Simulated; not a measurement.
## Run report: ScZn, geometry relaxation (part 1 of 2)

The run: geometry relaxation of ScZn (Pm-3m, 2 atoms in the cell). Method and program: DFT LDA, scalar-relativistic, plane waves, PAW, no spin polarisation.

The structure derives from an entry of the Crystallography Open Database. Figures and captions count atoms from 1; the log counts them from 0 in places.

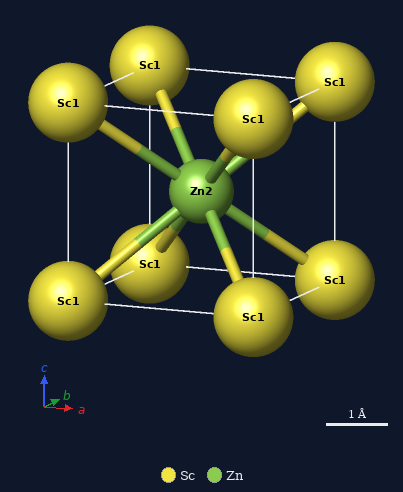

Figure 1. The structure as given in the input (ball-and-stick view of the cell of the calculation, seen slightly off an axis; atoms are numbered from 1 in the order of the input). An atom can appear more than once, as a periodic image. Near neighbours in the periodic cell (some may lie outside the picture): Sc has 8 Zn at 2.90 Å; Zn has 8 Sc at 2.90 Å.

Input:
```yaml
crystal:
  lattice:
    - [3.35, 0.0, 0.0]
    - [0.0, 3.35, 0.0]
    - [0.0, 0.0, 3.35]
  atoms:
    - { symbol: Sc, position: [0.0, 0.0, 0.0] }
    - { symbol: Zn, position: [0.5, 0.5, 0.5] }
basis:
  ecutwfc: 420
kpoints:
  mp_grid: { grid: [12, 12, 12] }
hamiltonian:
  xc: lda
scf:
  occupations: { method: gaussian, width: 0.1 }
output:
  forces: true
  stress: true
  eigenvalues: true
  write_density: true
  write_potential: true
  elf: true
  volumetric_format: npy
relax:
  adjacent_minimum: "off"
  f_tol: 0.005
  max_steps: 80
  cell: { stress_tol: 0.05 }
```

Command:
```bash
dft run input.yaml --threads 1 --pin off --max-ram 3072MiB --backend cpu --events-out ev --progress --plain --runs-dir out
```

Log:
```
Engine: dft, aarch64-unknown-linux-gnu
Pseudopotentials: kind: paw
Pseudopotential: Sc, paw, valence charge 11, recommended cutoff 420 eV (normal), Sc.paw
Pseudopotential: Zn, paw, valence charge 12, recommended cutoff 420 eV (normal), Zn.paw
Functional definition: SPW92
  exchange = slater_x
  correlation = pw_c
Crystal: 2 atoms, lattice volume = 37.595 Å³
Basis set: ecut = 420 eV, 739 PW (Γ)
Bands: 16, of which v1, the nominal top of the filled ones, is band 12 counted from 1 (11 counted from 0)
Symmetry: 48 space group operations
Space group: Pm-3m (ITA 221), of the structure as read, at distance tolerance 3.4e-5 Å
k-points: 84 of 1728
Non-local potential: Sc, projectors of the file, l = 0: 3, l = 1: 2, l = 2: 3, l = 3: 1
Non-local potential: Zn, projectors of the file, l = 0: 2, l = 1: 2, l = 2: 3, l = 3: 1
PAW form: soft (Blöchl's): semilocal exchange-correlation on the pseudo side does not see the compensation charge
PAW frozen core: Sc, regenerated for the run's functional, and the local potential with it (the file was generated under x = pbe(κ = 0.804, μ = 0.2195149727645171), c = pbe(β = 0.06672455060314922))
PAW frozen core: Zn, regenerated for the run's functional, and the local potential with it (the file was generated under x = pbe(κ = 0.804, μ = 0.2195149727645171), c = pbe(β = 0.06672455060314922))
PAW one-centre angular grid: Sc, 590 points (default); XC on 64 Gauss nodes
PAW one-centre angular grid: Zn, 590 points (default); XC on 64 Gauss nodes
Initial density: superposition of atomic densities (neutral atoms: chi_scale 0, normalization atom), corrected by the library's trained network
Initial wavefunctions: pseudopotential atomic-orbital guess
Functional: x = slater, c = lda
SCF iter   1: F=—  HF=-5336.015356 eV  |F-HF|=—  |Δ(HF+E_count)|=         —  Δρ=5.67e-3  dr2=1.18e-2  ethr=1.77e-3  ⟨swp⟩=4.7  Hψ=6331  notcnv=0
preconditioner: auto → none  [metal: Δε(μ)=0.014 eV  Ē_g=7.720 eV  σ=0.100 eV  W_gap=0.08  n_scr=6 (ndim 8)  ℏωp=23.5 eV  f_vac=0.000  D(μ)=2.17/eV (n_scr^D=18)  sad-step TF]
SCF iter   2: F=—  HF=-5336.012350 eV  |F-HF|=—  |Δ(HF+E_count)|=   3.01e-3  Δρ=2.48e-3  dr2=1.84e-3  ethr=5.13e-5  ⟨swp⟩=2.0  Hψ=2299  notcnv=0  defer=2
SCF iter   3: F=—  HF=-5336.012103 eV  |F-HF|=—  |Δ(HF+E_count)|=   2.47e-4  Δρ=1.13e-3  dr2=2.50e-4  ethr=8.01e-6  ⟨swp⟩=2.7  Hψ=2002  notcnv=0  defer=2
SCF iter   4: F=—  HF=-5336.012109 eV  |F-HF|=—  |Δ(HF+E_count)|=   6.08e-6  Δρ=6.95e-4  dr2=1.62e-4  ethr=1.09e-6  ⟨swp⟩=2.0  Hψ=1983  notcnv=0  defer=2
SCF iter   5: F=—  HF=-5336.012050 eV  |F-HF|=—  |Δ(HF+E_count)|=   5.82e-5  Δρ=6.49e-5  dr2=1.04e-6  ethr=7.02e-7  ⟨swp⟩=2.0  Hψ=1954  notcnv=0  defer=2
SCF iter   6: F=—  HF=-5336.012051 eV  |F-HF|=—  |Δ(HF+E_count)|=   8.44e-7  Δρ=1.05e-5  dr2=4.54e-8  ethr=4.35e-10  ⟨swp⟩=5.8  Hψ=7825  notcnv=0
SCF iter   7: F=-5336.012051 eV  HF=-5336.012051 eV  |F-HF|=3.37e-11  |Δ(HF+E_count)|=   3.21e-9  Δρ=1.21e-6  dr2=3.72e-10  ethr=1.98e-10  ⟨swp⟩=4.8  Hψ=6666  notcnv=0
the search or the solves at the SCF's close seem to have found levels that the self-consistency loop had missed (the run counts 1). By its estimate they hold under 1e-12 electrons; where the run keeps them, the occupations were computed again with them
SCF 1 converged in 7 iterations: F = -5336.012051 eV  dr2 = 3.72e-10
  greatest PAW one-centre occupation: 0.998 electrons in one spin orbital (limit 2), on the Sc atom at site 0 (counted from 0), in its partial waves of l = 0
relax step   1: F+E_penalty+E_count = -5336.01205132 eV  Δ(F+E_penalty+E_count) = +0.000e0 eV  max|allowed force component| = 5.128e-29 eV/Å  Δτ_max = 0.0000 Å  P = -6.505 GPa  Ω = 37.595 Å³  (7 SCF iters, dr2 threshold 1.00e-7 eV, accepted)
Crystal: 2 atoms, lattice volume = 32.554 Å³
Basis set: ecut = 420 eV, 619 PW (Γ)
Initial density: handed on by an earlier stage of this run
Initial wavefunctions: those handed on with the density
iter 1 solved again at ethr=4.68e-4 eV; its pass at ethr=3.10e-3 eV (dr2=1.08e-1 eV) is discarded
SCF iter   1: F=—  HF=-5336.074462 eV  |F-HF|=—  |Δ(HF+E_count)|=         —  Δρ=2.04e-2  dr2=1.08e-1  ethr=4.68e-4  ⟨swp⟩=1.0  Hψ=8212  notcnv=0
preconditioner: auto → none  [metal: Δε(μ)=0.031 eV  Ē_g=14.259 eV  σ=0.100 eV  W_gap=0.17  n_scr=6 (ndim 8)  ℏωp=29.8 eV  f_vac=0.000  D(μ)=2.51/eV (n_scr^D=26)]
SCF iter   2: F=—  HF=-5336.046865 eV  |F-HF|=—  |Δ(HF+E_count)|=   2.76e-2  Δρ=3.10e-3  dr2=1.02e-3  ethr=4.68e-4  ⟨swp⟩=2.0  Hψ=2321  notcnv=0
SCF iter   3: F=—  HF=-5336.043435 eV  |F-HF|=—  |Δ(HF+E_count)|=   3.43e-3  Δρ=1.93e-3  dr2=9.99e-4  ethr=4.45e-6  ⟨swp⟩=2.0  Hψ=2706  notcnv=0
SCF iter   4: F=—  HF=-5336.043102 eV  |F-HF|=—  |Δ(HF+E_count)|=   3.33e-4  Δρ=5.01e-4  dr2=7.29e-5  ethr=4.35e-6  ⟨swp⟩=2.0  Hψ=1714  notcnv=0
SCF iter   5: F=—  HF=-5336.043091 eV  |F-HF|=—  |Δ(HF+E_count)|=   1.10e-5  Δρ=6.92e-5  dr2=9.52e-7  ethr=3.17e-7  ⟨swp⟩=2.0  Hψ=1875  notcnv=0
SCF iter   6: F=-5336.043093 eV  HF=-5336.043093 eV  |F-HF|=2.15e-8  |Δ(HF+E_count)|=   1.41e-6  Δρ=1.05e-5  dr2=1.70e-8  ethr=8.70e-10  ⟨swp⟩=9.0  Hψ=9192  notcnv=0
SCF 2 converged in 6 iterations: F = -5336.043093 eV  dr2 = 1.70e-8
relax step   2: F+E_penalty+E_count = -5336.04309272 eV  Δ(F+E_penalty+E_count) = -3.104e-2 eV  max|allowed force component| = 1.775e-30 eV/Å  Δτ_max = 0.0000 Å  P = +6.165 GPa  Ω = 32.554 Å³  energy of the carried Pulay correction = +7.126e-4 eV  (6 SCF iters, dr2 threshold 2.00e-7 eV, accepted)
Crystal: 2 atoms, lattice volume = 34.826 Å³
Basis set: ecut = 420 eV, 691 PW (Γ)
iter 1 solved again at ethr=1.21e-4 eV; its pass at ethr=3.10e-3 eV (dr2=2.78e-2 eV) is discarded
SCF iter   1: F=—  HF=-5336.087123 eV  |F-HF|=—  |Δ(HF+E_count)|=         —  Δρ=9.78e-3  dr2=2.80e-2  ethr=1.21e-4  ⟨swp⟩=1.0  Hψ=7774  notcnv=0
preconditioner: auto → none  [metal: Δε(μ)=0.006 eV  Ē_g=14.450 eV  σ=0.100 eV  W_gap=0.03  n_scr=6 (ndim 8)  ℏωp=28.8 eV  f_vac=0.000  D(μ)=2.23/eV (n_scr^D=26)]
SCF iter   2: F=—  HF=-5336.084257 eV  |F-HF|=—  |Δ(HF+E_count)|=   2.87e-3  Δρ=6.85e-3  dr2=1.30e-2  ethr=1.21e-4  ⟨swp⟩=2.0  Hψ=2351  notcnv=0
SCF iter   3: F=—  HF=-5336.078657 eV  |F-HF|=—  |Δ(HF+E_count)|=   5.60e-3  Δρ=1.08e-3  dr2=3.71e-4  ethr=5.67e-5  ⟨swp⟩=2.0  Hψ=2636  notcnv=0
SCF iter   4: F=—  HF=-5336.078463 eV  |F-HF|=—  |Δ(HF+E_count)|=   1.94e-4  Δρ=2.75e-4  dr2=1.11e-5  ethr=1.61e-6  ⟨swp⟩=2.0  Hψ=1786  notcnv=0
SCF iter   5: F=—  HF=-5336.078472 eV  |F-HF|=—  |Δ(HF+E_count)|=   8.67e-6  Δρ=4.23e-5  dr2=3.37e-7  ethr=4.84e-8  ⟨swp⟩=2.0  Hψ=1921  notcnv=0
SCF iter   6: F=-5336.078473 eV  HF=-5336.078473 eV  |F-HF|=1.81e-8  |Δ(HF+E_count)|=   1.10e-6  Δρ=8.38e-6  dr2=1.80e-8  ethr=8.70e-10  ⟨swp⟩=9.0  Hψ=8884  notcnv=0
SCF 3 converged in 6 iterations: F = -5336.078473 eV  dr2 = 1.80e-8
relax step   3: F+E_penalty+E_count = -5336.07847291 eV  Δ(F+E_penalty+E_count) = -3.538e-2 eV  max|allowed force component| = 3.221e-29 eV/Å  Δτ_max = 0.0000 Å  P = -0.736 GPa  Ω = 34.826 Å³  energy of the carried Pulay correction = +3.791e-4 eV  (6 SCF iters, dr2 threshold 2.00e-7 eV, accepted)
Crystal: 2 atoms, lattice volume = 34.551 Å³
iter 1 solved again at ethr=1.53e-6 eV; its pass at ethr=3.10e-3 eV (dr2=3.51e-4 eV) is discarded
SCF iter   1: F=—  HF=-5336.079270 eV  |F-HF|=—  |Δ(HF+E_count)|=         —  Δρ=1.10e-3  dr2=3.46e-4  ethr=1.53e-6  ⟨swp⟩=2.1  Hψ=7018  notcnv=0
preconditioner: auto → none  [metal: Δε(μ)=0.006 eV  Ē_g=14.322 eV  σ=0.100 eV  W_gap=0.04  n_scr=6 (ndim 8)  ℏωp=28.9 eV  f_vac=0.000  D(μ)=2.34/eV (n_scr^D=26)]
SCF iter   2: F=—  HF=-5336.079238 eV  |F-HF|=—  |Δ(HF+E_count)|=   3.17e-5  Δρ=7.67e-4  dr2=1.60e-4  ethr=1.50e-6  ⟨swp⟩=2.0  Hψ=1985  notcnv=0
SCF iter   3: F=—  HF=-5336.079168 eV  |F-HF|=—  |Δ(HF+E_count)|=   6.98e-5  Δρ=1.24e-4  dr2=4.96e-6  ethr=6.95e-7  ⟨swp⟩=2.0  Hψ=1970  notcnv=0
SCF iter   4: F=-5336.079166 eV  HF=-5336.079166 eV  |F-HF|=8.21e-8  |Δ(HF+E_count)|=   2.41e-6  Δρ=2.01e-5  dr2=8.57e-8  ethr=8.70e-10  ⟨swp⟩=6.4  Hψ=8026  notcnv=0
SCF 4 converged in 4 iterations: F = -5336.079166 eV  dr2 = 8.57e-8
relax step   4: F+E_penalty+E_count = -5336.07916599 eV  Δ(F+E_penalty+E_count) = -6.931e-4 eV  max|allowed force component| = 2.491e-29 eV/Å  Δτ_max = 0.0000 Å  P = -0.022 GPa  Ω = 34.551 Å³  energy of the carried Pulay correction = +4.183e-4 eV  (4 SCF iters, dr2 threshold 2.00e-7 eV, accepted)
Initial wavefunctions: pseudopotential atomic-orbital guess (no wavefunctions were taken with the density)
iter 1 solved again at ethr=3.06e-8 eV; its pass at ethr=3.10e-3 eV (dr2=7.03e-6 eV) is discarded
SCF iter   1: F=—  HF=-5336.078838 eV  |F-HF|=—  |Δ(HF+E_count)|=         —  Δρ=5.08e-5  dr2=2.39e-7  ethr=3.06e-8  ⟨swp⟩=3.0  Hψ=9550  notcnv=0
preconditioner: auto → none  [metal: Δε(μ)=0.005 eV  Ē_g=14.338 eV  σ=0.100 eV  W_gap=0.03  n_scr=6 (ndim 8)  ℏωp=28.9 eV  f_vac=0.000  D(μ)=2.32/eV (n_scr^D=26)]
SCF iter   2: F=—  HF=-5336.078838 eV  |F-HF|=—  |Δ(HF+E_count)|=   5.68e-7  Δρ=5.14e-5  dr2=4.79e-7  ethr=1.04e-9  ⟨swp⟩=2.0  Hψ=2010  notcnv=0
SCF iter   3: F=—  HF=-5336.078838 eV  |F-HF|=—  |Δ(HF+E_count)|=   3.01e-8  Δρ=2.49e-5  dr2=1.63e-7  ethr=1.04e-9  ⟨swp⟩=2.0  Hψ=1985  notcnv=0
SCF iter   4: F=—  HF=-5336.078838 eV  |F-HF|=—  |Δ(HF+E_count)|=   7.70e-8  Δρ=4.68e-6  dr2=1.91e-9  ethr=7.07e-10  ⟨swp⟩=2.0  Hψ=1975  notcnv=0
SCF iter   5: F=—  HF=-5336.078838 eV  |F-HF|=—  |Δ(HF+E_count)|=   1.68e-9  Δρ=2.39e-6  dr2=4.13e-10  ethr=8.32e-12  ⟨swp⟩=2.1  Hψ=2233  notcnv=0
SCF iter   6: F=-5336.078838 eV  HF=-5336.078838 eV  |F-HF|=6.37e-12  |Δ(HF+E_count)|=  7.72e-10  Δρ=2.75e-7  dr2=5.92e-12  ethr=1.00e-12  ⟨swp⟩=4.0  Hψ=6248  notcnv=0
SCF 5 converged in 6 iterations: F = -5336.078838 eV  dr2 = 5.92e-12
relax step   5: F+E_penalty+E_count = -5336.07883752 eV  Δ(F+E_penalty+E_count) = +3.285e-4 eV  max|allowed force component| = 7.100e-30 eV/Å  Δτ_max = 0.0000 Å  P = -0.029 GPa  Ω = 34.551 Å³  stress off target by 2.91e-2 GPa  SCF on the basis re-selected at this cell (its energy is not comparable with the rows above)  (6 SCF iters)
```

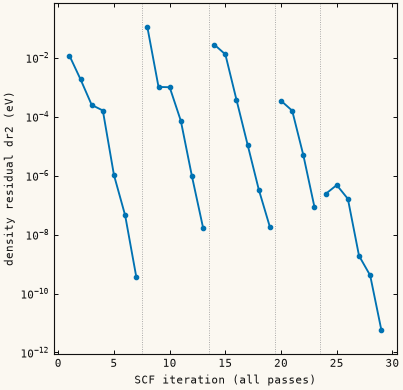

Figure 2. Convergence of the self-consistent field: density residual dr2 against the SCF iteration. The dotted lines part the SCF passes of the relaxation: geometry steps, rejected trials and re-solves on a re-selected basis. The 5 passes take 4 to 7 iterations each, 29 in all.

Cost: a run of the LDA cell relaxation behind this (2 atoms in its input) took 17 s (wall time) on one thread of Arm Neoverse V1, with a peak memory of 0.35 GiB. The host was shared, so the time is rough. The program was a development build.
